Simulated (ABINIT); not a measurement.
# KF (Carobbiite): making up for missing bands

Can a closure trick stand in for empty bands in GW on KF (Carobbiite)?

Method: PBE and many-body steps on it, plane waves, in ABINIT 10.8.3.

## (1) The starting structure

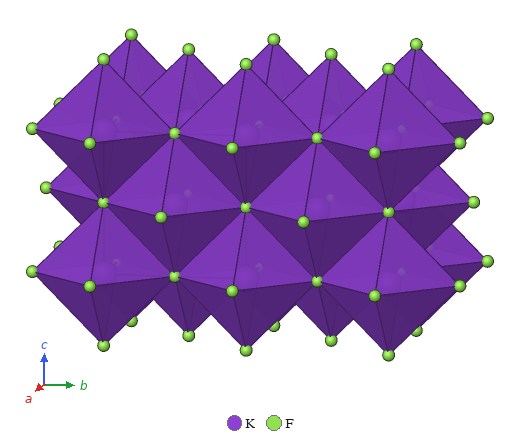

The cell as given, slightly off an axis (potassium purple, fluorine green). 1×2×1 cells are drawn. This picture shows the conventional cell, with its axes. Some periodic images of atoms are drawn too.

The cell and positions come from the Crystallography Open Database and are kept as given unless a step says otherwise.

## (2) Empty states on the mesh, 6×6×6 mesh, 175 bands

This step: ABINIT 10.8.3; DFT, PBE, plane waves, norm-conserving pseudopotentials.

The sums over transitions need many empty states on a uniform mesh; this step solves for them.

run.abi

```
acell 3*1.0 Angstrom
rprim 
  -0.000000000000 2.671850000000 2.671850000000
  2.671850000000 -0.000000000000 2.671850000000
  2.671850000000 2.671850000000 0.000000000000
ntypat 2
znucl 19 9
natom 2
typat 1 2
xred 
  0.000000000000 0.000000000000 0.000000000000
  0.500000000000 0.500000000000 0.500000000000
pp_dirpath "pseudos"
pseudos "K.upf, F.upf"
ecut 36
ngkpt 6 6 6
nshiftk 1
shiftk 0 0 0
kptopt 1
chksymbreak 0
irdden 1
istwfk *1
nband 175
prtvol 0
optdriver 6
gwr_task "HDIAGO"
paral_kgb 0
occopt 1
indata_prefix "in"
outdata_prefix "out"
tmpdata_prefix "tmp"
```

On the command line:

```sh
OMP_NUM_THREADS=1 mpirun -n 4 abinit run.abi > log
```

The log of the run:

```text
.Version 10.8.3 of ABINIT. v10.8.2 released Aug 2026.

 Symmetries : space group Fm -3 m (#225); Bravais cF (face-center cubic)
[... echo of the input left out ...]
== DATASET  1 ==================================================================
-   mpi_nproc: 4, omp_nthreads: 1 (-1 if OMP is not activated)

--- !DatasetInfo
iteration_state: {dtset: 1, }
dimensions: {natom: 2, nkpt: 16, mband: 175, nsppol: 1, nspinor: 1, nspden: 1, mpw: 2685, }
cutoff_energies: {ecut:  36.0, pawecutdg:  -1.0, }
[...]
Direct band gap semiconductor
 Fundamental gap:     6.199 (eV)
   VBM:     0.131 (eV) at k: [ 0.0000E+00,  0.0000E+00,  0.0000E+00]
   CBM:     6.330 (eV) at k: [ 0.0000E+00,  0.0000E+00,  0.0000E+00]
 Direct gap:         6.199 (eV) at k: [ 0.0000E+00,  0.0000E+00,  0.0000E+00]

== END DATASET(S) ==============================================================
================================================================================

 -outvars: echo values of variables after computation  --------
           etotal      0.0000000000E+00
            nband         175
             nkpt          16
          spgroup         225
 [... the other variables as echoed above ...]

 Calculation completed.
```

Elapsed: 49 s, on 4 MPI ranks of Arm Neoverse V2, shared host; peak memory 1.8 GiB.

This step gave:

- gap: 6.199 eV
- k of the valence top: 0, 0, 0
- k of the conduction bottom: 0, 0, 0
- least direct gap: 6.199 eV
- k points computed: 16
- lowest point of the top converged band, above the valence top: 142.2153 eV

On this mesh the gap is 6.199 eV.

The density comes from a self-consistent run that is not shown.

## (3) Screening, 6×6×6 mesh, 167 bands, screening to 228.6 eV

The RPA dielectric matrix is built and inverted for each q.

This step: RPA screening on PBE, plane waves, norm-conserving pseudopotentials.

Edit run.abi of step 2 so:

```diff
@@ -20,10 +20,11 @@
 chksymbreak 0
-irdden 1
 istwfk *1
-nband 175
-prtvol 0
-optdriver 6
-gwr_task "HDIAGO"
-paral_kgb 0
 occopt 1
+irdwfk 1
+optdriver 3
+nband 167
+ecuteps 8.4
+inclvkb 2
+awtr 1
+symchi 1
 indata_prefix "in"
```

The log of the run:

```text
.Version 10.8.3 of ABINIT. v10.8.2 released Aug 2026.

 Symmetries : space group Fm -3 m (#225); Bravais cF (face-center cubic)
[... echo of the input left out ...]
== DATASET  1 ==================================================================
-   mpi_nproc: 4, omp_nthreads: 1 (-1 if OMP is not activated)

--- !DatasetInfo
iteration_state: {dtset: 1, }
dimensions: {natom: 2, nkpt: 16, mband: 167, nsppol: 1, nspinor: 1, nspden: 1, mpw: 2685, }
cutoff_energies: {ecut:  36.0, pawecutdg:  -1.0, }
electrons: {nelect:   1.60000000E+01, charge:   0.00000000E+00, occopt:   1.00000000E+00, tsmear:   1.00000000E-02, }

 SCREENING: Calculation of the susceptibility and dielectric matrices

 Based on a program developped by R.W. Godby, V. Olevano, G. Onida, and L. Reining.
 Incorporated in ABINIT by V. Olevano, G.-M. Rignanese, and M. Torrent.
.Using double precision arithmetic ; gwpc =  8

[... cell and pseudopotentials left out ...]
--------------------------------------------------------------------------------

 ==== K-mesh for the wavefunctions ====
 Number of points in the irreducible wedge :    16
[... list of points left out ...]
 Together with 48 symmetry operations and time-reversal symmetry
 yields   216 points in the full Brillouin Zone.

 ==== Q-mesh for the screening function ====
 Number of points in the irreducible wedge :    16
[... list of points left out ...]
 Together with 48 symmetry operations and time-reversal symmetry
 yields   216 points in the full Brillouin Zone.

 setmesh: FFT mesh size selected  =    30x   30x   30
          total number of points  =        27000

 vcoul_init : cutoff-mode = AUXILIARY_FUNCTION
 q-points for optical limit:   1
     1)      0.000010    0.000020    0.000030

- screening: taking advantage of time-reversal symmetry
- Maximum band index for partially occupied states nbvw = 8
- Remaining bands to be divided among processors   nbcw = 159
- Number of bands treated by each node ~39

 Number of electrons calculated from density =   16.0000; Expected =   16.0000
 average of density, n =  0.062152
 r_s =    1.5661
 omega_plasma =   24.0483 [eV]

 calculating chi0 at frequencies [eV] :
  1    0.000000E+00    0.000000E+00
  2    0.000000E+00    2.404829E+01

--------------------------------------------------------------------------------
  q-point number  1        q = ( 0.000000, 0.000000, 0.000000) [r.l.u.]
--------------------------------------------------------------------------------
[... chi0 elements left out ...]
 For q-point:  0.000010 0.000020 0.000030
  dielectric constant =   1.8939
  dielectric constant without local fields =   2.1057

  Average fulfillment of the sum rule on Im[epsilon] for q-point    1 :     77.39  [%]
[... wings left out ...]
  q-point number  2        q = ( 0.166667, 0.000000, 0.000000) [r.l.u.]
--------------------------------------------------------------------------------
[... chi0 elements left out ...]
  Average fulfillment of the sum rule on Im[epsilon] for q-point    2 :     85.16  [%]

 [... 14 further q-points ...]
```

The job ended after 3.4 min (4 MPI ranks; peak memory 1.9 GiB; 14 min of CPU time).

This step gave:

| Property | Result |
| --- | --- |
| ε∞ with local fields, on this mesh, along the program's q direction | 1.894 |
| the same without local fields | 2.106 |
| plasma frequency | 24.05 eV |
| plane waves in the screening matrix | 307 |

Local fields lower ε∞ by 10 %.

## (4) 167 bands

The self-energy is evaluated for the states that the input lists, and the levels follow from it, in one-shot runs by the linearised quasiparticle equation.

This step: G0W0 on PBE, plane waves, norm-conserving pseudopotentials.

Edit run.abi of step 3 so:

```diff
@@ -23,8 +23,15 @@
 irdwfk 1
-optdriver 3
+optdriver 4
 nband 167
+gwcalctyp 0
+ecutsigx 36
+symsigma 1
+nkptgw 1
+kptgw 
+  0.0000000000 0.0000000000 0.0000000000
+bdgw 
+  6 12
 ecuteps 8.4
-inclvkb 2
-awtr 1
-symchi 1
+irdscr 1
+ppmodel 1
 indata_prefix "in"
```

The log of the run:

```text
.Version 10.8.3 of ABINIT. v10.8.2 released Aug 2026.

 Symmetries : space group Fm -3 m (#225); Bravais cF (face-center cubic)
[... echo of the input left out ...]
== DATASET  1 ==================================================================
-   mpi_nproc: 4, omp_nthreads: 1 (-1 if OMP is not activated)

--- !DatasetInfo
iteration_state: {dtset: 1, }
dimensions: {natom: 2, nkpt: 16, mband: 167, nsppol: 1, nspinor: 1, nspden: 1, mpw: 2685, }
cutoff_energies: {ecut:  36.0, pawecutdg:  -1.0, }
electrons: {nelect:   1.60000000E+01, charge:   0.00000000E+00, occopt:   1.00000000E+00, tsmear:   1.00000000E-02, }

 SIGMA: Calculation of the GW corrections

 Based on a program developped by R.W. Godby, V. Olevano, G. Onida, and L. Reining.
 Incorporated in ABINIT by V. Olevano, G.-M. Rignanese, and M. Torrent.
.Using double precision arithmetic ; gwpc =  8

[... cell and pseudopotentials left out ...]
--------------------------------------------------------------------------------

 ==== K-mesh for the wavefunctions ====
 Number of points in the irreducible wedge :    16
[... list of points left out ...]
 Together with 48 symmetry operations and time-reversal symmetry
 yields   216 points in the full Brillouin Zone.

 ==== Q-mesh for screening function ====
 Number of points in the irreducible wedge :    16
[... list of points left out ...]
 Together with 48 symmetry operations and time-reversal symmetry
 yields   216 points in the full Brillouin Zone.

 vcoul_init : cutoff-mode = AUXILIARY_FUNCTION
 q-points for optical limit:   1
     1)      0.000010    0.000020    0.000030
 setmesh: FFT mesh size selected  =    40x   40x   40
          total number of points  =        64000

 Number of electrons calculated from density =   16.0000; Expected =   16.0000
 average of density, n =  0.062152
 r_s =    1.5661
 omega_plasma =   24.0483 [eV]

 === KS Band Gaps ===
  >>>> For spin  1
   Minimum direct gap =   6.1994 [eV], located at k-point      :   0.0000  0.0000  0.0000
   Fundamental gap    =   6.1994 [eV], Top of valence bands at :   0.0000  0.0000  0.0000
                                       Bottom of conduction at :   0.0000  0.0000  0.0000
 SIGMA fundamental parameters:
 PLASMON POLE MODEL  1
 number of plane-waves for SigmaX                 2685
 number of plane-waves for SigmaC and W            307
 number of plane-waves for wavefunctions          2685
 number of bands                                   167
 number of independent spin polarizations            1
 number of spinorial components                      1
 number of k-points in IBZ                          16
 number of q-points in IBZ                          16
 number of symmetry operations                      48
 number of k-points in BZ                          216
 number of q-points in BZ                          216
 number of frequencies for dSigma/dE                 9
 frequency step for dSigma/dE [eV]                0.25
 number of omega for Sigma on real axis              0
 max omega for Sigma on real axis  [eV]           0.00
 zcut for avoiding poles [eV]                     0.10

 EPSILON^-1 parameters (SCR file):
 dimension of the eps^-1 matrix on file            307
 dimension of the eps^-1 matrix used               307
 number of plane-waves for wavefunctions          2685
 number of bands                                   167
 number of q-points in IBZ                          16
 number of frequencies                               2
 number of real frequencies                          1
 number of imag frequencies                          1

 matrix elements of self-energy operator (all in [eV])

 Perturbative Calculation

--- !SelfEnergy_ee
iteration_state: {dtset: 1, }
kpoint     : [   0.000,    0.000,    0.000, ]
spin       : 1
KS_gap     :    6.199
QP_gap     :    9.630
Delta_QP_KS:    3.430
data: !SigmaeeData |
     Band     E0 <VxcDFT>   SigX SigC(E0)      Z dSigC/dE  Sig(E)    E-E0       E
        6   0.131 -21.899 -29.568   4.656   0.806  -0.241 -24.327  -2.428  -2.297
        7   0.131 -21.899 -29.568   4.656   0.806  -0.241 -24.327  -2.428  -2.297
        8   0.131 -21.899 -29.568   4.656   0.806  -0.241 -24.327  -2.428  -2.297
        9   6.330  -7.969  -4.027  -2.825   0.897  -0.114  -6.967   1.003   7.333
       10  10.825 -10.841  -4.975  -3.180   0.890  -0.123  -8.450   2.391  13.215
       11  10.825 -10.841  -4.975  -3.180   0.890  -0.123  -8.450   2.391  13.215
       12  10.825 -10.841  -4.975  -3.180   0.890  -0.123  -8.450   2.391  13.215

== END DATASET(S) ==============================================================
================================================================================

 -outvars: echo values of variables after computation  --------
           etotal      0.0000000000E+00
            nband         167
             nkpt          16
          spgroup         225
 [... the other variables as echoed above ...]

 Calculation completed.
```

The job ended after 20 s (4 MPI ranks; peak memory 1.9 GiB; 78 s of CPU time).

Numbers from this step:

```
G0W0 gap on the points computed              : 9.63 eV
starting gap on the mesh                     : 6.199 eV
k of the valence top                         : 0, 0, 0
k of the conduction bottom                   : 0, 0, 0
Z at the valence top                         : 0.806
Z at the conduction bottom                   : 0.897
least direct G0W0 gap on the computed points : 9.63 eV
```

The gap on the mesh goes from 6.20 eV to 9.63 eV, a correction of +3.43 eV.

## (5) Screening, 6×6×6 mesh, 22 bands, screening to 228.6 eV

This step: RPA screening on PBE, plane waves, norm-conserving pseudopotentials.

Edit run.abi of step 4 so:

```diff
@@ -23,15 +23,8 @@
 irdwfk 1
-optdriver 4
-nband 167
-gwcalctyp 0
-ecutsigx 36
-symsigma 1
-nkptgw 1
-kptgw 
-  0.0000000000 0.0000000000 0.0000000000
-bdgw 
-  6 12
+optdriver 3
+nband 22
 ecuteps 8.4
-irdscr 1
-ppmodel 1
+inclvkb 2
+awtr 1
+symchi 1
 indata_prefix "in"
```

The log of the run:

```text
.Version 10.8.3 of ABINIT. v10.8.2 released Aug 2026.

 Symmetries : space group Fm -3 m (#225); Bravais cF (face-center cubic)
[... echo of the input left out ...]
== DATASET  1 ==================================================================
-   mpi_nproc: 4, omp_nthreads: 1 (-1 if OMP is not activated)

--- !DatasetInfo
iteration_state: {dtset: 1, }
dimensions: {natom: 2, nkpt: 16, mband: 22, nsppol: 1, nspinor: 1, nspden: 1, mpw: 2685, }
cutoff_energies: {ecut:  36.0, pawecutdg:  -1.0, }
electrons: {nelect:   1.60000000E+01, charge:   0.00000000E+00, occopt:   1.00000000E+00, tsmear:   1.00000000E-02, }

 SCREENING: Calculation of the susceptibility and dielectric matrices

 Based on a program developped by R.W. Godby, V. Olevano, G. Onida, and L. Reining.
 Incorporated in ABINIT by V. Olevano, G.-M. Rignanese, and M. Torrent.
.Using double precision arithmetic ; gwpc =  8

[... cell and pseudopotentials left out ...]
--------------------------------------------------------------------------------

 ==== K-mesh for the wavefunctions ====
 Number of points in the irreducible wedge :    16
[... list of points left out ...]
 Together with 48 symmetry operations and time-reversal symmetry
 yields   216 points in the full Brillouin Zone.

 ==== Q-mesh for the screening function ====
 Number of points in the irreducible wedge :    16
[... list of points left out ...]
 Together with 48 symmetry operations and time-reversal symmetry
 yields   216 points in the full Brillouin Zone.

 setmesh: FFT mesh size selected  =    30x   30x   30
          total number of points  =        27000

 vcoul_init : cutoff-mode = AUXILIARY_FUNCTION
 q-points for optical limit:   1
     1)      0.000010    0.000020    0.000030

- screening: taking advantage of time-reversal symmetry
- Maximum band index for partially occupied states nbvw = 8
- Remaining bands to be divided among processors   nbcw = 14
- Number of bands treated by each node ~3

 Number of electrons calculated from density =   16.0000; Expected =   16.0000
 average of density, n =  0.062152
 r_s =    1.5661
 omega_plasma =   24.0483 [eV]

 calculating chi0 at frequencies [eV] :
  1    0.000000E+00    0.000000E+00
  2    0.000000E+00    2.404829E+01

--------------------------------------------------------------------------------
  q-point number  1        q = ( 0.000000, 0.000000, 0.000000) [r.l.u.]
--------------------------------------------------------------------------------
[... chi0 elements left out ...]
 For q-point:  0.000010 0.000020 0.000030
  dielectric constant =   1.8475
  dielectric constant without local fields =   2.0386

  Average fulfillment of the sum rule on Im[epsilon] for q-point    1 :     22.78  [%]
[... wings left out ...]
  q-point number  2        q = ( 0.166667, 0.000000, 0.000000) [r.l.u.]
--------------------------------------------------------------------------------
[... chi0 elements left out ...]
  Average fulfillment of the sum rule on Im[epsilon] for q-point    2 :     49.00  [%]

 [... 14 further q-points ...]
```

The job ended after 23 s (4 MPI ranks; peak memory 0.74 GiB; 91 s of CPU time).

Numbers from this step:

```
ε∞ with local fields, on this mesh, along the program's q direction : 1.847
the same without local fields                                       : 2.039
plasma frequency                                                    : 24.05 eV
plane waves in the screening matrix                                 : 307
```

## (6) 22 bands

This step: G0W0 on PBE, plane waves, norm-conserving pseudopotentials.

Edit run.abi of step 5 so:

```diff
@@ -23,8 +23,15 @@
 irdwfk 1
-optdriver 3
+optdriver 4
 nband 22
+gwcalctyp 0
+ecutsigx 36
+symsigma 1
+nkptgw 1
+kptgw 
+  0.0000000000 0.0000000000 0.0000000000
+bdgw 
+  6 12
 ecuteps 8.4
-inclvkb 2
-awtr 1
-symchi 1
+irdscr 1
+ppmodel 1
 indata_prefix "in"
```

The log of the run:

```text
.Version 10.8.3 of ABINIT. v10.8.2 released Aug 2026.

 Symmetries : space group Fm -3 m (#225); Bravais cF (face-center cubic)
[... echo of the input left out ...]
== DATASET  1 ==================================================================
-   mpi_nproc: 4, omp_nthreads: 1 (-1 if OMP is not activated)

--- !DatasetInfo
iteration_state: {dtset: 1, }
dimensions: {natom: 2, nkpt: 16, mband: 22, nsppol: 1, nspinor: 1, nspden: 1, mpw: 2685, }
cutoff_energies: {ecut:  36.0, pawecutdg:  -1.0, }
electrons: {nelect:   1.60000000E+01, charge:   0.00000000E+00, occopt:   1.00000000E+00, tsmear:   1.00000000E-02, }

 SIGMA: Calculation of the GW corrections

 Based on a program developped by R.W. Godby, V. Olevano, G. Onida, and L. Reining.
 Incorporated in ABINIT by V. Olevano, G.-M. Rignanese, and M. Torrent.
.Using double precision arithmetic ; gwpc =  8

[... cell and pseudopotentials left out ...]
--------------------------------------------------------------------------------

 ==== K-mesh for the wavefunctions ====
 Number of points in the irreducible wedge :    16
[... list of points left out ...]
 Together with 48 symmetry operations and time-reversal symmetry
 yields   216 points in the full Brillouin Zone.

 ==== Q-mesh for screening function ====
 Number of points in the irreducible wedge :    16
[... list of points left out ...]
 Together with 48 symmetry operations and time-reversal symmetry
 yields   216 points in the full Brillouin Zone.

 vcoul_init : cutoff-mode = AUXILIARY_FUNCTION
 q-points for optical limit:   1
     1)      0.000010    0.000020    0.000030
 setmesh: FFT mesh size selected  =    40x   40x   40
          total number of points  =        64000

 Number of electrons calculated from density =   16.0000; Expected =   16.0000
[...]
number of q-points in BZ                          216
 number of frequencies for dSigma/dE                 9
 frequency step for dSigma/dE [eV]                0.25
 number of omega for Sigma on real axis              0
 max omega for Sigma on real axis  [eV]           0.00
 zcut for avoiding poles [eV]                     0.10

 EPSILON^-1 parameters (SCR file):
 dimension of the eps^-1 matrix on file            307
 dimension of the eps^-1 matrix used               307
 number of plane-waves for wavefunctions          2685
 number of bands                                    22
 number of q-points in IBZ                          16
 number of frequencies                               2
 number of real frequencies                          1
 number of imag frequencies                          1

 matrix elements of self-energy operator (all in [eV])

 Perturbative Calculation

--- !SelfEnergy_ee
iteration_state: {dtset: 1, }
kpoint     : [   0.000,    0.000,    0.000, ]
spin       : 1
KS_gap     :    6.199
QP_gap     :    9.742
Delta_QP_KS:    3.543
data: !SigmaeeData |
     Band     E0 <VxcDFT>   SigX SigC(E0)      Z dSigC/dE  Sig(E)    E-E0       E
        6   0.131 -21.899 -29.568   5.219   0.804  -0.244 -23.869  -1.971  -1.840
        7   0.131 -21.899 -29.568   5.219   0.804  -0.244 -23.869  -1.971  -1.840
        8   0.131 -21.899 -29.568   5.219   0.804  -0.244 -23.869  -1.971  -1.840
        9   6.330  -7.969  -4.027  -2.201   0.903  -0.107  -6.397   1.572   7.902
       10  10.825 -10.841  -4.975  -2.021   0.899  -0.112  -7.384   3.457  14.282
       11  10.825 -10.841  -4.975  -2.021   0.899  -0.112  -7.384   3.457  14.282
       12  10.825 -10.841  -4.975  -2.021   0.899  -0.112  -7.384   3.457  14.282

== END DATASET(S) ==============================================================
================================================================================

 -outvars: echo values of variables after computation  --------
           etotal      0.0000000000E+00
            nband          22
             nkpt          16
          spgroup         225
 [... the other variables as echoed above ...]

 Calculation completed.
```

Wall time 4.8 s (4 MPI ranks); peak memory 0.86 GiB.

This step gave:

| Quantity | Value |
| --- | --- |
| G0W0 gap on the points computed | 9.742 eV |
| starting gap on the mesh | 6.199 eV |
| k of the valence top | 0, 0, 0 |
| k of the conduction bottom | 0, 0, 0 |
| Z at the valence top | 0.804 |
| Z at the conduction bottom | 0.903 |
| least direct G0W0 gap on the computed points | 9.742 eV |

Against G0W0 in ABINIT (6×6×6 mesh, 167 bands, screening to 228.6 eV, Godby-Needs plasmon pole), the gap moves by +0.112 eV.

(Part 1 of 2 ends here.)

[Paths, hosts, dates, memory and timing lines, banners, echoed tables and standing remarks are left out of the program output.]

[Logs are printed without paths, hosts, clocks, repeated set-up lines and the standing remarks that a program may print on its own settings, such as how far it seeks lower states.]

[Runs of the session that timed out or met a known fault of the program may be left out.]

[Hosts, paths, dates, database ids (printed as entryN), source tags and the programs' standing remarks are cut or masked in the printed files.]

[G0W0 gaps are taken among the corrected bands and points alone; a level outside them can change the order at an edge.]

[Where the unnamed code stands beside ABINIT at settings called matched, ABINIT's density can come from a denser mesh and the files from another edition; pairs whose starting gaps differed by over 0.03 eV were left out, so agreement reads better than it is.]
